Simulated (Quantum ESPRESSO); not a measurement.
# Carriers in CeO2, part 4 of 6

Aim: where do the bands of CeO2 have their extrema, how heavy are electrons and holes, and what Seebeck coefficient follows?

Quantum ESPRESSO 7.5; DFT PBE, scalar-relativistic, plane waves, SSSP efficiency pseudopotentials.

So far, gap on the ground-state mesh (eV): step 2 (a first look on a coarse mesh) 2.07; step 3 (relaxing the structure) 1.86. The relaxed cell has a = 5.469 Å (conventional setting).

### Step 5. Band mesh and path

Transport needs the bands over the whole zone. They are solved at fixed density on 18×18×18 points, with empty bands.

Input file nscf.in:

```
&CONTROL
  verbosity = 'high'
  calculation = 'nscf'
  prefix      = 'x'
  outdir      = './tmp'
  pseudo_dir  = './pseudo'
/
&SYSTEM
  nbnd = 21
  ibrav       = 0
  nat         = 3
  ntyp        = 2
  ecutwfc     = 60.0
  ecutrho     = 480.0
  occupations = 'fixed'
/
&ELECTRONS
  diago_full_acc = .true.
  diago_thr_init = 1.0d-9
  conv_thr         = 1.0d-12
  mixing_beta      = 0.7
  electron_maxstep = 100
/
ATOMIC_SPECIES
 Ce    140.1160  Ce.upf
 O      15.9990  O.upf
CELL_PARAMETERS angstrom
     0.000000000    2.734459439    2.734459439
     2.734459439    0.000000000    2.734459439
     2.734459439    2.734459439    0.000000000
ATOMIC_POSITIONS crystal
 Ce     0.000000000   0.000000000   0.000000000
 O      0.250000000   0.250000000   0.250000000
 O      0.750000000   0.750000000   0.750000000
K_POINTS automatic
 18 18 18 0 0 0
```

Started as:

```sh
OMP_NUM_THREADS=1 mpirun -n 4 pw.x -nk 4 -in nscf.in > nscf.out
```

The log of the run:

```text
[banner, memory and clock lines left out]
Program PWSCF v.7.5

     file Ce.upf: wavefunction(s)  6S 0P 5D 0D 4F 0F renormalized
     file O.upf: wavefunction(s)  2P renormalized

     Atomic positions and unit cell read from directory:
     ./tmp/x.save/

     Message from routine setup:
     using ibrav=0 with symmetry is DISCOURAGED, use correct ibrav instead

     G-vector sticks info

     bravais-lattice index     =            0
     lattice parameter (alat)  =       7.3078  a.u.
     unit-cell volume          =     275.9568 (a.u.)^3
     number of atoms/cell      =            3
     number of atomic types    =            2
     number of electrons       =        24.00
     number of Kohn-Sham states=           21
     kinetic-energy cutoff     =      60.0000  Ry
     charge density cutoff     =     480.0000  Ry
     Exchange-correlation= SLA  PW   PBX  PBC
                           (   1   4   3   4   0   0   0)

     celldm(1)=   7.307778  celldm(2)=   0.000000  celldm(3)=   0.000000
     celldm(4)=   0.000000  celldm(5)=   0.000000  celldm(6)=   0.000000

     crystal axes: (cart. coord. in units of alat)
               a(1) = (   0.000000   0.707107   0.707107 )
               a(2) = (   0.707107   0.000000   0.707107 )
               a(3) = (   0.707107   0.707107   0.000000 )

     reciprocal axes: (cart. coord. in units 2 pi/alat)
               b(1) = ( -0.707107  0.707107  0.707107 )
               b(2) = (  0.707107 -0.707107  0.707107 )
               b(3) = (  0.707107  0.707107 -0.707107 )

     PseudoPot. # 1 for Ce read from file:
     ./pseudo/Ce.upf
     Pseudo is Projector augmented-wave + core cor, Zval = 12.0
     Shape of augmentation charge: BESSEL
     Using radial grid of 1102 points,  8 beta functions with:
                l(1) =   0
                l(2) =   0
                l(3) =   1
                l(4) =   1
                l(5) =   2
                l(6) =   2
                l(7) =   3
                l(8) =   3
     Q(r) pseudized with 0 coefficients

     PseudoPot. # 2 for O  read from file:
     ./pseudo/O.upf
     Pseudo is Projector augmented-wave + core cor, Zval =  6.0
     Shape of augmentation charge: BESSEL
     Using radial grid of 1095 points,  4 beta functions with:
                l(1) =   0
                l(2) =   0
                l(3) =   1
                l(4) =   1
     Q(r) pseudized with 0 coefficients

     atomic species   valence    mass     pseudopotential
     Ce               12.00   140.11600     Ce( 1.00)
     O                 6.00    15.99900     O ( 1.00)

     48 Sym. Ops., with inversion, found

   Cartesian axes

     site n.     atom                  positions (alat units)
         1        Ce     tau(   1) = (   0.0000000   0.0000000   0.0000000  )
         2        O      tau(   2) = (   0.3535534   0.3535534   0.3535534  )
         3        O      tau(   3) = (   1.0606602   1.0606602   1.0606602  )

   Crystallographic axes

     site n.     atom                  positions (cryst. coord.)
         1        Ce     tau(   1) = (  0.0000000  0.0000000  0.0000000  )
         2        O      tau(   2) = (  0.2500000  0.2500000  0.2500000  )
         3        O      tau(   3) = (  0.7500000  0.7500000  0.7500000  )

     number of k points=   195
                       cart. coord. in units 2pi/alat
        k(    1) = (   0.0000000   0.0000000   0.0000000), wk =   0.0003429
        k(    2) = (   0.0392837   0.0392837  -0.0392837), wk =   0.0027435
        k(    3) = (   0.0785674   0.0785674  -0.0785674), wk =   0.0027435
        k(    4) = (   0.1178511   0.1178511  -0.1178511), wk =   0.0027435
        k(    5) = (   0.1571348   0.1571348  -0.1571348), wk =   0.0027435
        k(    6) = (   0.1964186   0.1964186  -0.1964186), wk =   0.0027435
        [...]

                       cryst. coord.
        k(    1) = (   0.0000000   0.0000000   0.0000000), wk =   0.0003429
        k(    2) = (  -0.0000000  -0.0000000   0.0555556), wk =   0.0027435
        k(    3) = (  -0.0000000  -0.0000000   0.1111111), wk =   0.0027435
        k(    4) = (   0.0000000   0.0000000   0.1666667), wk =   0.0027435
        k(    5) = (  -0.0000000  -0.0000000   0.2222222), wk =   0.0027435
        k(    6) = (  -0.0000000  -0.0000000   0.2777778), wk =   0.0027435
        [...]

     Dense  grid:    48869 G-vectors     FFT dimensions: (  54,  54,  54)

     Smooth grid:    17261 G-vectors     FFT dimensions: (  40,  40,  40)

     Dynamical RAM for                 wfc:       0.69 MB

     Dynamical RAM for     wfc (w. buffer):       0.69 MB

     Dynamical RAM for           str. fact:       1.49 MB

     Dynamical RAM for           local pot:       0.00 MB

     Dynamical RAM for          nlocal pot:       1.59 MB

     Dynamical RAM for                qrad:       8.44 MB

     Dynamical RAM for          rho,v,vnew:       5.84 MB

     Dynamical RAM for           G-vectors:       2.93 MB

     Dynamical RAM for          h,s,v(r/c):       0.08 MB

     Dynamical RAM for          <psi|beta>:       0.02 MB

     Dynamical RAM for                 psi:       1.39 MB

     Dynamical RAM for                hpsi:       1.39 MB

     Dynamical RAM for                spsi:       1.39 MB

     Dynamical RAM for      wfcinit/wfcrot:       1.40 MB

     Dynamical RAM for           addusdens:     104.39 MB

     The potential is recalculated from file :
     ./tmp/x.save/charge-density

     Starting wfcs are   40 randomized atomic wfcs
     Checking if some PAW data can be deallocated...
       PAW data deallocated on    2 nodes for type:  1
       PAW data deallocated on    2 nodes for type:  2

     Band Structure Calculation
     Davidson diagonalization with overlap

     Computing kpt #:     1  of    49 on this pool

     Computing kpt #:     2  of    49 on this pool

     Computing kpt #:     3  of    49 on this pool

     Computing kpt #:     4  of    49 on this pool

     Computing kpt #:     5  of    49 on this pool

     Computing kpt #:     6  of    49 on this pool

     Computing kpt #:     7  of    49 on this pool

     Computing kpt #:     8  of    49 on this pool

     Computing kpt #:     9  of    49 on this pool

     Computing kpt #:    10  of    49 on this pool

     Computing kpt #:    11  of    49 on this pool

     Computing kpt #:    12  of    49 on this pool

     Computing kpt #:    13  of    49 on this pool

     Computing kpt #:    14  of    49 on this pool

     Computing kpt #:    15  of    49 on this pool

     Computing kpt #:    16  of    49 on this pool

[...]
Computing kpt #:    42  of    49 on this pool

     Computing kpt #:    43  of    49 on this pool

     Computing kpt #:    44  of    49 on this pool

     Computing kpt #:    45  of    49 on this pool

     Computing kpt #:    46  of    49 on this pool

     Computing kpt #:    47  of    49 on this pool

     Computing kpt #:    48  of    49 on this pool

     Computing kpt #:    49  of    49 on this pool

     ethr =  1.00E-09,  avg # of iterations = 28.9

     End of band structure calculation

          k = 0.0000 0.0000 0.0000 (  2109 PWs)   bands (ev):

   -22.0292  -5.8002  -4.8433  -4.2041  -4.2041  -4.2041   6.7688   6.7688
     6.7688   9.9002   9.9002   9.9002  12.6161  12.6161  12.6161  12.8389
    13.2442  13.2442  13.2442  16.4941  16.4941

          k = 0.0393 0.0393-0.0393 (  2130 PWs)   bands (ev):

   -22.0239  -5.9285  -4.8645  -4.2109  -4.2109  -4.0735   6.7973   6.7973
     6.8456   9.8696   9.8883   9.8883  12.6137  12.6137  12.6164  12.8428
    13.2147  13.2238  13.2238  16.5392  16.5392

          k = 0.0786 0.0786-0.0786 (  2139 PWs)   bands (ev):

   -22.0086  -6.2214  -4.9367  -4.2305  -4.2305  -3.7603   6.8792   6.8792
     7.0658   9.7869   9.8551   9.8551  12.6060  12.6060  12.6171  12.8547
    13.1348  13.1730  13.1730  16.6596  16.6596

          k = 0.1179 0.1179-0.1179 (  2151 PWs)   bands (ev):

   -21.9849  -6.5641  -5.0512  -4.2602  -4.2602  -3.3762   7.0033   7.0033
     7.4001   9.6737   9.8080   9.8080  12.5913  12.5913  12.6182  12.8714
    13.0253  13.1152  13.1152  16.8193  16.8193

     [... levels at further points cut ...]
          k =-0.7071 0.3143-0.0000 (  2180 PWs)   bands (ev):

   -21.7868  -7.5030  -7.1638  -4.7652  -2.7521  -2.2459   7.5578   8.3088
     9.3970   9.4715   9.7877   9.8513  12.3842  12.4820  12.4921  12.6828
    12.7539  12.7585  13.4689  16.6913  17.9677

     highest occupied, lowest unoccupied level (ev):    10.4663   12.3163

     XML data file, pseudopotentials, collected wavefunctions
```

Elapsed: 24 s, on 4 MPI ranks of Intel Xeon Platinum 8488C (Sapphire Rapids), shared host; peak memory 0.18 GiB; 93 s of CPU time.

Numbers from this step:

| Quantity | Value |
| --- | --- |
| gap on the band mesh | 1.85 eV |

### Step 6. Bands along a path

The levels are followed along a path through the zone.

A path through the symmetry points, for the eye.

bands.in, as its differences from nscf.in of step 5:

```diff
@@ -2,3 +2,3 @@
   verbosity = 'high'
-  calculation = 'nscf'
+  calculation = 'bands'
   prefix      = 'x'
@@ -34,3 +34,12 @@
  O      0.750000000   0.750000000   0.750000000
-K_POINTS automatic
- 18 18 18 0 0 0
+K_POINTS crystal
+ 50
+   0.000000000  0.000000000  0.000000000 1
+   0.062500000  0.000000000  0.062500000 1
+   0.125000000  0.000000000  0.125000000 1
+   0.187500000  0.000000000  0.187500000 1
+   0.250000000  0.000000000  0.250000000 1
+   0.312500000  0.000000000  0.312500000 1
+   0.375000000  0.000000000  0.375000000 1
+   0.437500000  0.000000000  0.437500000 1
+      [... 42 more points cut here ...]
```

Started as:

```sh
OMP_NUM_THREADS=1 mpirun -n 4 pw.x -nk 4 -in bands.in > bands.out
```

The log of the run:

```text
[banner, memory and clock lines left out]
Program PWSCF v.7.5

     file Ce.upf: wavefunction(s)  6S 0P 5D 0D 4F 0F renormalized
     file O.upf: wavefunction(s)  2P renormalized

     Atomic positions and unit cell read from directory:
     ./tmp/x.save/

     Message from routine setup:
     using ibrav=0 with symmetry is DISCOURAGED, use correct ibrav instead

     G-vector sticks info

     bravais-lattice index     =            0
     lattice parameter (alat)  =       7.3078  a.u.
     unit-cell volume          =     275.9568 (a.u.)^3
     number of atoms/cell      =            3
     number of atomic types    =            2
     number of electrons       =        24.00
     number of Kohn-Sham states=           21
     kinetic-energy cutoff     =      60.0000  Ry
     charge density cutoff     =     480.0000  Ry
     Exchange-correlation= SLA  PW   PBX  PBC
                           (   1   4   3   4   0   0   0)

     celldm(1)=   7.307778  celldm(2)=   0.000000  celldm(3)=   0.000000
     celldm(4)=   0.000000  celldm(5)=   0.000000  celldm(6)=   0.000000

     crystal axes: (cart. coord. in units of alat)
               a(1) = (   0.000000   0.707107   0.707107 )
               a(2) = (   0.707107   0.000000   0.707107 )
               a(3) = (   0.707107   0.707107   0.000000 )

     reciprocal axes: (cart. coord. in units 2 pi/alat)
               b(1) = ( -0.707107  0.707107  0.707107 )
               b(2) = (  0.707107 -0.707107  0.707107 )
               b(3) = (  0.707107  0.707107 -0.707107 )

     PseudoPot. # 1 for Ce read from file:
     ./pseudo/Ce.upf
     Pseudo is Projector augmented-wave + core cor, Zval = 12.0
     Shape of augmentation charge: BESSEL
     Using radial grid of 1102 points,  8 beta functions with:
                l(1) =   0
                l(2) =   0
                l(3) =   1
                l(4) =   1
                l(5) =   2
                l(6) =   2
                l(7) =   3
                l(8) =   3
     Q(r) pseudized with 0 coefficients

     PseudoPot. # 2 for O  read from file:
     ./pseudo/O.upf
     Pseudo is Projector augmented-wave + core cor, Zval =  6.0
     Shape of augmentation charge: BESSEL
     Using radial grid of 1095 points,  4 beta functions with:
                l(1) =   0
                l(2) =   0
                l(3) =   1
                l(4) =   1
     Q(r) pseudized with 0 coefficients

     atomic species   valence    mass     pseudopotential
     Ce               12.00   140.11600     Ce( 1.00)
     O                 6.00    15.99900     O ( 1.00)

     48 Sym. Ops., with inversion, found

   Cartesian axes

     site n.     atom                  positions (alat units)
         1        Ce     tau(   1) = (   0.0000000   0.0000000   0.0000000  )
         2        O      tau(   2) = (   0.3535534   0.3535534   0.3535534  )
         3        O      tau(   3) = (   1.0606602   1.0606602   1.0606602  )

   Crystallographic axes

     site n.     atom                  positions (cryst. coord.)
         1        Ce     tau(   1) = (  0.0000000  0.0000000  0.0000000  )
         2        O      tau(   2) = (  0.2500000  0.2500000  0.2500000  )
         3        O      tau(   3) = (  0.7500000  0.7500000  0.7500000  )

     number of k points=    50
                       cart. coord. in units 2pi/alat
        k(    1) = (   0.0000000   0.0000000   0.0000000), wk =   0.0400000
        k(    2) = (   0.0000000   0.0883883   0.0000000), wk =   0.0400000
        k(    3) = (   0.0000000   0.1767767   0.0000000), wk =   0.0400000
        k(    4) = (  -0.0000000   0.2651650   0.0000000), wk =   0.0400000
        k(    5) = (   0.0000000   0.3535534   0.0000000), wk =   0.0400000
        k(    6) = (   0.0000000   0.4419417  -0.0000000), wk =   0.0400000
        [...]

                       cryst. coord.
        k(    1) = (   0.0000000   0.0000000   0.0000000), wk =   0.0400000
        k(    2) = (   0.0625000   0.0000000   0.0625000), wk =   0.0400000
        k(    3) = (   0.1250000   0.0000000   0.1250000), wk =   0.0400000
        k(    4) = (   0.1875000   0.0000000   0.1875000), wk =   0.0400000
        k(    5) = (   0.2500000   0.0000000   0.2500000), wk =   0.0400000
        k(    6) = (   0.3125000   0.0000000   0.3125000), wk =   0.0400000
        [...]

     Dense  grid:    48869 G-vectors     FFT dimensions: (  54,  54,  54)

     Smooth grid:    17261 G-vectors     FFT dimensions: (  40,  40,  40)

     Dynamical RAM for                 wfc:       0.69 MB

     Dynamical RAM for     wfc (w. buffer):       0.69 MB

     Dynamical RAM for           str. fact:       1.49 MB

     Dynamical RAM for           local pot:       0.00 MB

     Dynamical RAM for          nlocal pot:       1.59 MB

     Dynamical RAM for                qrad:       8.44 MB

     Dynamical RAM for          rho,v,vnew:       5.84 MB

     Dynamical RAM for           G-vectors:       2.93 MB

     Dynamical RAM for          h,s,v(r/c):       0.08 MB

     Dynamical RAM for          <psi|beta>:       0.02 MB

     Dynamical RAM for                 psi:       1.39 MB

     Dynamical RAM for                hpsi:       1.39 MB

     Dynamical RAM for                spsi:       1.39 MB

     Dynamical RAM for      wfcinit/wfcrot:       1.40 MB

     Dynamical RAM for           addusdens:     104.39 MB

     The potential is recalculated from file :
     ./tmp/x.save/charge-density

     Starting wfcs are   40 randomized atomic wfcs
     Checking if some PAW data can be deallocated...
       PAW data deallocated on    2 nodes for type:  1
       PAW data deallocated on    2 nodes for type:  2

     Band Structure Calculation
     Davidson diagonalization with overlap

     Computing kpt #:     1  of    13 on this pool

     Computing kpt #:     2  of    13 on this pool

     Computing kpt #:     3  of    13 on this pool

     Computing kpt #:     4  of    13 on this pool

     Computing kpt #:     5  of    13 on this pool

     Computing kpt #:     6  of    13 on this pool

     Computing kpt #:     7  of    13 on this pool

     Computing kpt #:     8  of    13 on this pool

     Computing kpt #:     9  of    13 on this pool

     Computing kpt #:    10  of    13 on this pool

     Computing kpt #:    11  of    13 on this pool

     Computing kpt #:    12  of    13 on this pool

     Computing kpt #:    13  of    13 on this pool

     ethr =  1.00E-09,  avg # of iterations = 29.5

     End of band structure calculation

          k = 0.0000 0.0000 0.0000 (  2109 PWs)   bands (ev):

   -22.0292  -5.8002  -4.8433  -4.2041  -4.2041  -4.2041   6.7688   6.7688
     6.7688   9.9002   9.9002   9.9002  12.6161  12.6161  12.6161  12.8389
    13.2442  13.2442  13.2442  16.4941  16.4941

          k = 0.0000 0.0884 0.0000 (  2137 PWs)   bands (ev):

   -22.0203  -6.0062  -4.8742  -4.2263  -4.2263  -3.9776   6.8291   6.8291
     6.8749   9.7489   9.9299   9.9299  12.6035  12.6188  12.6188  12.8457
    13.1666  13.2257  13.2257  16.5567  16.5785

          k = 0.0000 0.1768 0.0000 (  2149 PWs)   bands (ev):

   -21.9947  -6.4308  -4.9602  -4.2886  -4.2886  -3.4930   7.0057   7.0057
     7.1815   9.3338  10.0103  10.0103  12.5693  12.6258  12.6258  12.8680
    13.0054  13.1713  13.1713  16.7380  16.7500

          k =-0.0000 0.2652 0.0000 (  2157 PWs)   bands (ev):

   -21.9562  -6.8859  -5.0842  -4.3797  -4.3797  -2.9434   7.2862   7.2862
     7.6532   8.7548  10.1156  10.1156  12.5217  12.6331  12.6331  12.8552
    12.9113  13.0872  13.0872  16.8533  17.0188

     [... levels at further points cut ...]
          k = 0.0000 0.7071 0.0000 (  2200 PWs)   bands (ev):

   -21.7871  -8.1264  -5.5606  -4.7424  -4.7424  -1.2153   6.6799   9.2686
     9.2686   9.7278   9.7278   9.8968  12.3549  12.4407  12.4407  12.5911
    12.9125  12.9125  13.5222  16.0796  18.4498

     XML data file, pseudopotentials, collected wavefunctions
```

The job ended after 8.2 s (4 MPI ranks; peak memory 0.18 GiB).

Electronic bands along the path, in eV, zero at the Fermi or highest occupied level of the dense run; v1 is the highest filled band, c1 the lowest empty one:

| point | v4 | v3 | v2 | v1 | c1 | c2 | c3 | c4 |
| --- | --- | --- | --- | --- | --- | --- | --- | --- |
| Γ | -3.70 | -0.57 | -0.57 | -0.57 | 2.15 | 2.15 | 2.15 | 2.37 |
| X | -1.20 | -0.74 | -0.74 | -0.57 | 1.89 | 1.97 | 1.97 | 2.12 |
| U | -1.34 | -1.27 | -0.70 | -0.30 | 1.93 | 2.01 | 2.05 | 2.13 |
| jump to K | -1.34 | -1.27 | -0.70 | -0.30 | 1.93 | 2.01 | 2.05 | 2.13 |
| Γ | -3.70 | -0.57 | -0.57 | -0.57 | 2.15 | 2.15 | 2.15 | 2.37 |
| L | -1.25 | -1.18 | -0.77 | -0.77 | 1.85 | 2.02 | 2.02 | 2.16 |
| W | -1.03 | -1.03 | -0.68 | -0.62 | 1.92 | 2.02 | 2.02 | 2.25 |
| X | -1.20 | -0.74 | -0.74 | -0.57 | 1.89 | 1.97 | 1.97 | 2.12 |

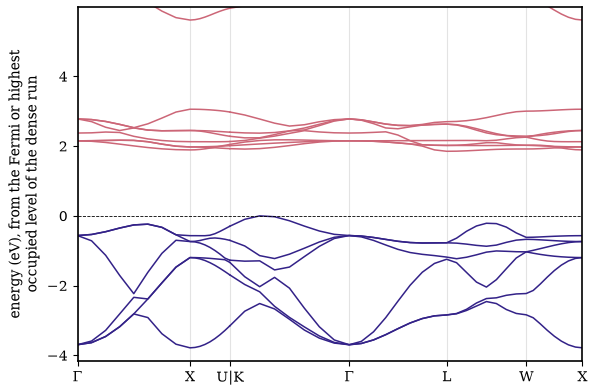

Electronic bands along the path; lines of filled and empty bands in two colours.

On this path the gap is indirect, 1.85 eV, with the valence top between K and Γ and the conduction bottom at L. The least direct gap is 1.93 eV.

(Part 4 of 6 ends here.)

[Launcher and loader lines and one remark on files are left out of these logs.]

[Logs are printed without paths, hosts, clocks, repeated set-up lines and the standing remarks that a program may print on its own settings, such as how far it seeks lower states.]

[Hosts, paths, dates, database ids (printed as entryN), source tags and the programs' standing remarks are cut or masked in the printed files.]
